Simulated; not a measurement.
# Al5H: one candidate of a structure search, part 2 of 2

The task: take a trial cell of Al5H to zero force and stress.

DFT PBE, scalar-relativistic, plane waves, PAW. The steps go on from the part before.

**4. Full relaxation**

The end of the coarse run is made exact in the group found at a tolerance of 0.06 Å and reduced to its primitive cell.

input.yaml reads:

```yaml
crystal:
  lattice:
    - [4.8413272625, 0.0, 0.0]
    - [-2.4206636312, 4.1927123974, 0.0]
    - [0.0, 0.0, 4.5212101477]
  atoms:
    - { symbol: Al, position: [0.6666666667, 0.3333333333, 0.5] }
    - { symbol: Al, position: [0.3232988182, 0.0, 0.0] }
    - { symbol: Al, position: [0.6767011818, 0.6767011818, 0.0] }
    - { symbol: Al, position: [0.0, 0.3232988182, 0.0] }
    - { symbol: Al, position: [0.3333333333, 0.6666666667, 0.5] }
    - { symbol: H, position: [0.0, 0.0, 0.5] }
basis:
  ecutwfc: 420
kpoints:
  mp_grid: { grid: [12, 12, 8] }
hamiltonian:
  xc: pbe
scf:
  occupations: { method: gaussian, width: 0.1 }
output:
  forces: true
  stress: true
  eigenvalues: true
relax:
  adjacent_minimum: "off"
  f_tol: 0.01
  max_steps: 80
  cell: { stress_tol: 0.05 }
```

The run is started by

```
dft run input.yaml --threads 1 --pin off --max-ram 2560MiB --backend cpu --events-out ev --progress --plain --runs-dir out
```

The log of the run:

```text
Warning: RAYON_NUM_THREADS=1 ignored (pool sized by the plan → 1); use --threads N
Engine: dft, aarch64-unknown-linux-gnu
Pseudopotentials: kind: paw
Pseudopotential: Al, paw, valence charge 3, recommended cutoff 420 eV (normal), Al.paw
Pseudopotential: H, paw, valence charge 1, recommended cutoff 420 eV (normal), H.paw
Functional definition: PBE
  parameter kappa = 0.804
  parameter beta = 0.06672455060314922
  exchange = pbe_x(kappa = kappa, mu = beta*pi^2/3)
  correlation = pbe_c(beta = beta)
Crystal: 6 atoms, lattice volume = 91.773 Å³
Basis set: ecut = 420 eV, 1749 PW (Γ), exchange–correlation on 72×72×64 points (8 copies of the dense FFT grid, shifted against one another)
Bands: 14, of which v1, the nominal top of the filled ones, is band 8 counted from 1 (7 counted from 0)
Symmetry: 12 space group operations
Space group: P-62m (ITA 189), of the structure as read, at distance tolerance 4.5e-5 Å
k-points: 95 of 1152 (time reversal used)
Non-local potential: Al, projectors of the file, l = 0: 2, l = 1: 2, l = 2: 1
Non-local potential: H, projectors of the file, l = 0: 2, l = 1: 1
PAW form: soft (Blöchl's): semilocal exchange-correlation on the pseudo side does not see the compensation charge
PAW one-centre angular grid: Al, 110 points (default); XC on 64 Gauss nodes
PAW one-centre angular grid: H, 110 points (default); XC on 64 Gauss nodes
Initial density: superposition of atomic densities (neutral atoms: chi_scale 0, normalization atom), corrected by the library's trained network
Initial wavefunctions: pseudopotential atomic-orbital guess
Functional: x = pbe(κ = 0.804, μ = 0.2195149727645171), c = pbe(β = 0.06672455060314922)
SCF iter   1: F=—  HF=-2701.723780 eV  |F-HF|=—  |Δ(HF+E_count)|=         —  Δρ=3.76e-3  dr2=1.88e-2  ethr=1.77e-3  ⟨swp⟩=7.2  Hψ=9633  notcnv=0  defer=2
preconditioner: auto → none  [metal: Δε(μ)=0.036 eV  Ē_g=6.841 eV  σ=0.100 eV  W_gap=0.20  n_scr=8 (ndim 8)  ℏωp=15.5 eV  f_vac=0.000  D(μ)=2.11/eV (n_scr^D=8)  sad-step TF]
SCF iter   2: F=—  HF=-2701.720161 eV  |F-HF|=—  |Δ(HF+E_count)|=   3.62e-3  Δρ=1.44e-3  dr2=3.23e-3  ethr=1.18e-4  ⟨swp⟩=1.0  Hψ=2090  notcnv=0  defer=2
SCF iter   3: F=—  HF=-2701.719495 eV  |F-HF|=—  |Δ(HF+E_count)|=   6.66e-4  Δρ=2.82e-4  dr2=1.07e-4  ethr=2.02e-5  ⟨swp⟩=2.7  Hψ=1875  notcnv=0  defer=2
SCF iter   4: F=—  HF=-2701.719486 eV  |F-HF|=—  |Δ(HF+E_count)|=   8.74e-6  Δρ=1.33e-4  dr2=4.25e-5  ethr=6.70e-7  ⟨swp⟩=2.0  Hψ=1870  notcnv=0  defer=2
SCF iter   5: F=—  HF=-2701.719615 eV  |F-HF|=—  |Δ(HF+E_count)|=   1.28e-4  Δρ=3.02e-5  dr2=1.39e-6  ethr=2.65e-7  ⟨swp⟩=2.3  Hψ=1852  notcnv=0  defer=2
SCF iter   6: F=-2701.719615 eV  HF=-2701.719615 eV  |F-HF|=7.64e-9  |Δ(HF+E_count)|=   1.45e-7  Δρ=9.07e-6  dr2=5.61e-8  ethr=6.25e-10  ⟨swp⟩=6.0  Hψ=6743  notcnv=0
SCF 1 converged in 6 iterations: F = -2701.719615 eV  dr2 = 5.61e-8
relax step   1: F+E_penalty+E_count = -2701.71961469 eV  Δ(F+E_penalty+E_count) = +0.000e0 eV  max|allowed force component| = 1.065e-1 eV/Å  Δτ_max = 0.0000 Å  P = -0.024 GPa  Ω = 91.773 Å³  (6 SCF iters, dr2 threshold 1.00e-7 eV, accepted)
Crystal: 6 atoms, lattice volume = 91.729 Å³
Basis set: ecut = 420 eV, 1743 PW (Γ), exchange–correlation on 72×72×64 points (8 copies of the dense FFT grid, shifted against one another)
Initial density: handed on by an earlier stage of this run
Initial wavefunctions: those handed on with the density
iter 1 solved again at ethr=7.57e-6 eV; its pass at ethr=3.10e-3 eV (dr2=1.21e-3 eV) is discarded
SCF iter   1: F=—  HF=-2701.727664 eV  |F-HF|=—  |Δ(HF+E_count)|=         —  Δρ=8.65e-4  dr2=1.29e-3  ethr=7.57e-6  ⟨swp⟩=2.5  Hψ=9950  notcnv=0
preconditioner: auto → none  [metal: Δε(μ)=0.038 eV  Ē_g=6.847 eV  σ=0.100 eV  W_gap=0.21  n_scr=8 (ndim 8)  ℏωp=15.5 eV  f_vac=0.000  D(μ)=1.61/eV (n_scr^D=8)]
SCF iter   2: F=—  HF=-2701.727338 eV  |F-HF|=—  |Δ(HF+E_count)|=   3.26e-4  Δρ=3.98e-4  dr2=2.13e-4  ethr=7.57e-6  ⟨swp⟩=2.4  Hψ=1960  notcnv=0
SCF iter   3: F=—  HF=-2701.727454 eV  |F-HF|=—  |Δ(HF+E_count)|=   1.16e-4  Δρ=1.72e-4  dr2=3.48e-5  ethr=1.33e-6  ⟨swp⟩=2.5  Hψ=1878  notcnv=0
SCF iter   4: F=—  HF=-2701.727447 eV  |F-HF|=—  |Δ(HF+E_count)|=   7.18e-6  Δρ=5.35e-5  dr2=3.27e-6  ethr=2.18e-7  ⟨swp⟩=1.6  Hψ=1639  notcnv=0
SCF iter   5: F=-2701.727446 eV  HF=-2701.727446 eV  |F-HF|=3.98e-8  |Δ(HF+E_count)|=   6.23e-7  Δρ=1.11e-5  dr2=1.24e-7  ethr=3.75e-9  ⟨swp⟩=5.2  Hψ=6379  notcnv=0
SCF 2 converged in 5 iterations: F = -2701.727446 eV  dr2 = 1.24e-7
relax step   2: F+E_penalty+E_count = -2701.72744632 eV  Δ(F+E_penalty+E_count) = -7.832e-3 eV  max|allowed force component| = 2.252e-2 eV/Å  Δτ_max = 0.0146 Å  P = +0.051 GPa  Ω = 91.729 Å³  energy of the carried Pulay correction = +2.070e-5 eV  (5 SCF iters, dr2 threshold 6.00e-7 eV, accepted)
Crystal: 6 atoms, lattice volume = 91.883 Å³
iter 1 solved again at ethr=8.95e-7 eV; its pass at ethr=3.10e-3 eV (dr2=1.43e-4 eV) is discarded
SCF iter   1: F=—  HF=-2701.727596 eV  |F-HF|=—  |Δ(HF+E_count)|=         —  Δρ=3.49e-4  dr2=1.53e-4  ethr=8.95e-7  ⟨swp⟩=2.4  Hψ=9801  notcnv=0
preconditioner: auto → Kerker (q_TF=auto, 2.039 Å⁻¹)  [metal: Δε(μ)=0.023 eV  Ē_g=6.841 eV  σ=0.100 eV  W_gap=0.13  n_scr=20 (ndim 8)  ℏωp=15.5 eV  f_vac=0.000  D(μ)=1.52/eV (n_scr^D=8)]
SCF iter   2: F=—  HF=-2701.727730 eV  |F-HF|=—  |Δ(HF+E_count)|=   1.34e-4  Δρ=2.14e-4  dr2=5.52e-5  ethr=8.95e-7  ⟨swp⟩=1.0  Hψ=1330  notcnv=0
SCF iter   3: F=-2701.727715 eV  HF=-2701.727715 eV  |F-HF|=9.44e-8  |Δ(HF+E_count)|=   1.46e-5  Δρ=1.41e-5  dr2=2.56e-7  ethr=2.00e-9  ⟨swp⟩=4.2  Hψ=7024  notcnv=0
SCF 3 converged in 3 iterations: F = -2701.727715 eV  dr2 = 2.56e-7
relax step   3: F+E_penalty+E_count = -2701.72771490 eV  Δ(F+E_penalty+E_count) = -2.686e-4 eV  max|allowed force component| = 6.431e-3 eV/Å  Δτ_max = 0.0044 Å  P = -0.046 GPa  Ω = 91.883 Å³  energy of the carried Pulay correction = -5.245e-5 eV  (3 SCF iters, dr2 threshold 3.20e-7 eV, accepted)
Crystal: 6 atoms, lattice volume = 91.815 Å³
iter 1 solved again at ethr=1.95e-7 eV; its pass at ethr=3.10e-3 eV (dr2=3.11e-5 eV) is discarded
SCF iter   1: F=—  HF=-2701.727780 eV  |F-HF|=—  |Δ(HF+E_count)|=         —  Δρ=1.46e-4  dr2=3.40e-5  ethr=1.95e-7  ⟨swp⟩=2.5  Hψ=9620  notcnv=0
preconditioner: auto → Kerker (q_TF=auto, 2.039 Å⁻¹)  [metal: Δε(μ)=0.031 eV  Ē_g=6.844 eV  σ=0.100 eV  W_gap=0.17  n_scr=20 (ndim 8)  ℏωp=15.5 eV  f_vac=0.000  D(μ)=1.54/eV (n_scr^D=8)]
SCF iter   2: F=—  HF=-2701.727937 eV  |F-HF|=—  |Δ(HF+E_count)|=   1.57e-4  Δρ=8.57e-5  dr2=1.09e-5  ethr=1.95e-7  ⟨swp⟩=1.0  Hψ=1330  notcnv=0
SCF iter   3: F=-2701.727933 eV  HF=-2701.727934 eV  |F-HF|=2.18e-8  |Δ(HF+E_count)|=   3.19e-6  Δρ=7.82e-6  dr2=6.50e-8  ethr=1.32e-9  ⟨swp⟩=3.2  Hψ=5254  notcnv=0
SCF 4 converged in 3 iterations: F = -2701.727933 eV  dr2 = 6.50e-8
relax step   4: F+E_penalty+E_count = -2701.72793348 eV  Δ(F+E_penalty+E_count) = -2.186e-4 eV  max|allowed force component| = 4.130e-3 eV/Å  Δτ_max = 0.0000 Å  P = +0.002 GPa  Ω = 91.815 Å³  energy of the carried Pulay correction = -2.006e-5 eV  (3 SCF iters, dr2 threshold 2.11e-7 eV, accepted)
Initial wavefunctions: pseudopotential atomic-orbital guess (no wavefunctions were taken with the density)
iter 1 solved again at ethr=8.88e-8 eV; its pass at ethr=3.10e-3 eV (dr2=1.42e-5 eV) is discarded
SCF iter   1: F=—  HF=-2701.727851 eV  |F-HF|=—  |Δ(HF+E_count)|=         —  Δρ=3.97e-5  dr2=1.25e-7  ethr=8.88e-8  ⟨swp⟩=3.0  Hψ=13035  notcnv=0
preconditioner: auto → Kerker (q_TF=auto, 2.039 Å⁻¹)  [metal: Δε(μ)=0.032 eV  Ē_g=6.844 eV  σ=0.100 eV  W_gap=0.18  n_scr=20 (ndim 8)  ℏωp=15.5 eV  f_vac=0.000  D(μ)=1.54/eV (n_scr^D=8)]
SCF iter   2: F=—  HF=-2701.728019 eV  |F-HF|=—  |Δ(HF+E_count)|=   1.68e-4  Δρ=2.03e-5  dr2=3.63e-8  ethr=7.81e-10  ⟨swp⟩=2.0  Hψ=2105  notcnv=0
SCF iter   3: F=—  HF=-2701.728020 eV  |F-HF|=—  |Δ(HF+E_count)|=   1.16e-6  Δρ=1.02e-6  dr2=9.88e-10  ethr=2.27e-10  ⟨swp⟩=2.5  Hψ=2124  notcnv=0
SCF iter   4: F=—  HF=-2701.728020 eV  |F-HF|=—  |Δ(HF+E_count)|=   1.23e-9  Δρ=7.33e-7  dr2=1.41e-10  ethr=6.18e-12  ⟨swp⟩=1.0  Hψ=1340  notcnv=0
SCF iter   5: F=-2701.728020 eV  HF=-2701.728020 eV  |F-HF|=1.36e-12  |Δ(HF+E_count)|=   1.20e-9  Δρ=4.27e-8  dr2=1.04e-12  ethr=1.00e-12  ⟨swp⟩=4.4  Hψ=4245  notcnv=0
SCF 5 converged in 5 iterations: F = -2701.728020 eV  dr2 = 1.04e-12
relax step   5: F+E_penalty+E_count = -2701.72801986 eV  Δ(F+E_penalty+E_count) = -8.638e-5 eV  max|allowed force component| = 4.150e-3 eV/Å  Δτ_max = 0.0000 Å  P = +0.003 GPa  Ω = 91.815 Å³  stress off target by 3.84e-2 GPa  SCF on the basis re-selected at this cell (its energy is not comparable with the rows above)  (5 SCF iters)
basis re-selected at this cell: Δ(F+E_penalty+E_count) = -8.638e-5 eV, ΔP = +0.001 GPa vs the last step (what re-selecting the basis moved, of the pressure what is left beyond the Pulay correction that the steps carried, after the strain that the cell walked since its last selection, with what the two solves' SCF thresholds leave and, on support functions, any second-order correction that the steps lacked; it is no measure of the basis error at this ecutwfc). This SCF's stress stands 3.84e-2 GPa from its target on what of the cell is left free (relax.cell.stress_tol is 5.00e-2 GPa) and its largest allowed force component is 4.15e-3 eV/Å (relax.f_tol is 1.00e-2 eV/Å): within both
SCF converged after 5 iterations
Free energy (F): -2701.728020 eV
Harris-Foulkes:  -2701.728020 eV  (|F-HF|=1.36e-12)
Internal energy: -2701.720326 eV  (E = F + TS)
E sigma→0 (E₀):  -2701.724173 eV
Entropy (-TS):   -0.007694 eV (-1.282 meV/atom)
Fermi energy:    6.888544 eV
--- Per-component energies (eV) ---
  E_band       = 41.768127
  E_kinetic    = 123.455140
  E_local      = 31.570887  (includes V_loc(G=0)·N_el)
  E_nonlocal   = 53.666812
  E_hartree    = 2.905946
  E_xc         = -205.721530
  E_vxc        = -153.855821  (∫ρ·V_xc dr)
  E_paw        = -2337.170024  (= ΣΔE_a)
  E_vpaw       = -18.879850  (= ΣTr[D̂ρ^β])
  E_aug_tail   = -0.000932  (compensation charges beyond the density's cutoff)
  E_ewald      = -370.426626
  E_smearing   = -0.007694  (= −TS)
  E_closure    = 0.000000  (closes the sum)
  Σ components = -2701.728020   (vs F -2701.728020, Δ=0.00e0)
--- Forces (eV/Å), atoms counted from 1 ---
  atom   1  Al    -0.00000000     0.00000000     0.00000000
  atom   2  Al    -0.00415001     0.00000000    -0.00000000
  atom   3  Al     0.00207501     0.00359402     0.00000000
  atom   4  Al     0.00207501    -0.00359402     0.00000000
  atom   5  Al    -0.00000000     0.00000000    -0.00000000
  atom   6  H     -0.00000000    -0.00000000    -0.00000000
  max |Σ_I F_I| component: 4.42e-17 eV/Å
--- Stress (GPa, compression-positive) ---
       -0.014325      -0.000000       0.000000
        0.000000      -0.014325       0.000000
        0.000000       0.000000       0.038359
  P = ⅓ Tr σ = 0.0032 GPa (0.032 kbar)
--- Band table (eV; the first three rows and the last of 95) ---
  k-point 0: bands = ["-3.8915", "2.9818", "3.0309", "3.6466", "4.0114", "4.0813", "4.0813", "5.2395", "5.2395", "9.1986", "9.6392", "10.2441", "10.2441", "10.7012"]
  k-point 1: bands = ["-3.7844", "1.4505", "3.7383", "4.1036", "4.1814", "4.1814", "4.7193", "5.3292", "5.3292", "8.7128", "8.9097", "9.1687", "9.1687", "10.4081"]
  k-point 2: bands = ["-3.4663", "0.0863", "4.0008", "4.3993", "4.4792", "4.4792", "5.5793", "5.5793", "6.3019", "7.7910", "7.9413", "7.9413", "8.0839", "9.2813"]
  k-point 94: bands = ["0.0404", "0.0404", "0.7965", "0.7965", "0.8065", "1.4964", "7.5424", "8.2517", "8.3955", "8.3955", "9.8642", "9.8642", "13.1209", "13.4177"]
--- Relaxed structure (4 steps of the walk, 4 accepted, 1 SCFs on fresh bases) ---
  F+E_penalty+E_count = -2701.72801986 eV   max|allowed force component| = 4.150e-3 eV/Å   (the final SCF, on the basis selected at the relaxed cell)
  cell:  # Å, volume = 91.8151 Å³
    - [4.813862764075514, -2.870390823145773e-11, 5.586197355187553e-19]
    - [-2.406931382012899, 4.168927444035723, -2.7930986775649064e-19]
    - [5.216828113405373e-19, 2.5739247554068072e-33, 4.575052051148931]
  atoms:
    - { symbol: Al, position: [0.6666666666666665, 0.33333333333333326, 0.4999999999999999] }
    - { symbol: Al, position: [0.3272362595002791, 7.476264767510619e-20, 7.801584540603092e-20] }
    - { symbol: Al, position: [0.6727637404997209, 0.6727637404997208, -3.900792270341839e-20] }
    - { symbol: Al, position: [6.392357886142903e-39, 0.32723625950027907, -3.9007922702612316e-20] }
    - { symbol: Al, position: [0.33333333333333326, 0.6666666666666666, 0.4999999999999999] }
    - { symbol: H, position: [-1.989402414870314e-19, -6.895788499943698e-20, 0.4999999999999999] }
```

It took 70 s on 1 thread of Arm Neoverse V1, shared host; peak memory 0.44 GiB.

The steps of the relaxation:

| step | E - E(step 1) (eV/cell) | largest force component (eV/Å) | pressure (GPa) | volume (Å³) |
| --- | --- | --- | --- | --- |
| 1 | 0.0000 | 0.1065 | -0.02 | 91.77 |
| 2 | -0.0078 | 0.0225 | 0.05 | 91.73 |
| 3 | -0.0081 | 0.0064 | -0.05 | 91.88 |
| 4 | -0.0083 | 0.0041 | 0.00 | 91.82 |
| 5 | -0.0084 | 0.0042 | 0.00 | 91.82 |

Step 1 is the start. Step 5 repeats the geometry before it on a plane-wave basis chosen anew for that cell, so its energy need not be comparable with the rows above.

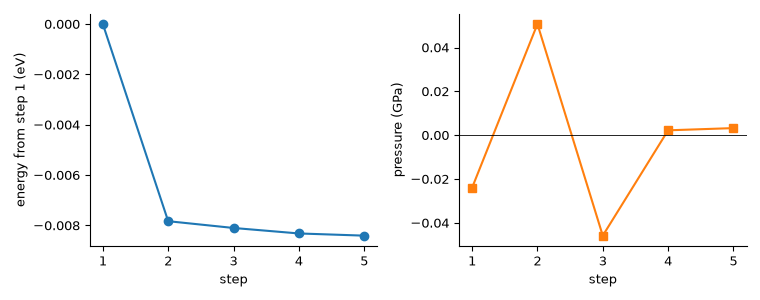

Energy and pressure along the relaxation.

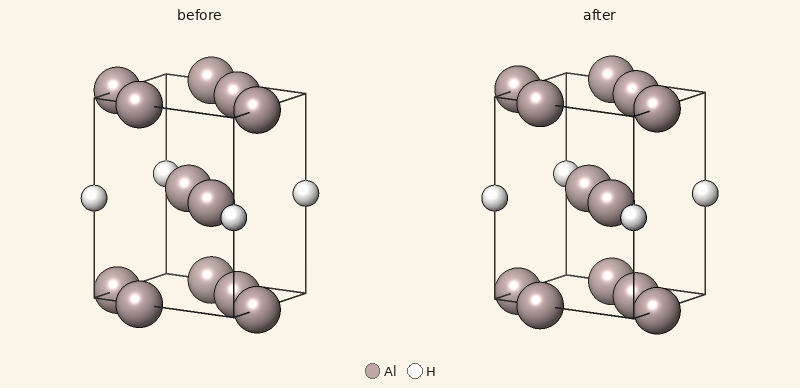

Before and after, at one scale. The change is too small to see at this scale.

|  | before | after | change |
| --- | --- | --- | --- |
| a (Å) | 4.841 | 4.814 | -0.6 % |
| b (Å) | 4.841 | 4.814 | -0.6 % |
| c (Å) | 4.521 | 4.575 | +1.2 % |
| volume (Å³/atom) | 15.30 | 15.30 | 0.0 % |
| shortest distance (Å) | 2.711 | 2.728 | +0.6 % |
| space group (0.01 Å) | P-62m | P-62m | same |

Forces and stress were held to the start's 12 operations: a distortion of lower symmetry was not tested.

**5. Results**

This closing draws on all 2 parts. Changes of volume or cell count from the first structure of part 1.

| quantity | value |
| --- | --- |
| symmetry at the end (tolerance 0.05 Å) | space group P-62m (No. 189) |
| conventional cell | a = 4.814 Å, b = 4.814 Å, c = 4.575 Å, α = 90.00°, β = 90.00°, γ = 120.00° |
| volume | 15.30 Å³/atom |
| energy over the elements (uncorrected; H, N, O, F and Cl as molecules) | +0.28 eV/atom |
| gap on the mesh | none (metal) |

In words: The space group P-62m (No. 189) is kept, and the volume per atom shrinks by 12.4 % from the first guess. With a positive formation energy it can't be a ground state. No finished test with a distortion of lower symmetry is shown, so the end may be a saddle point.
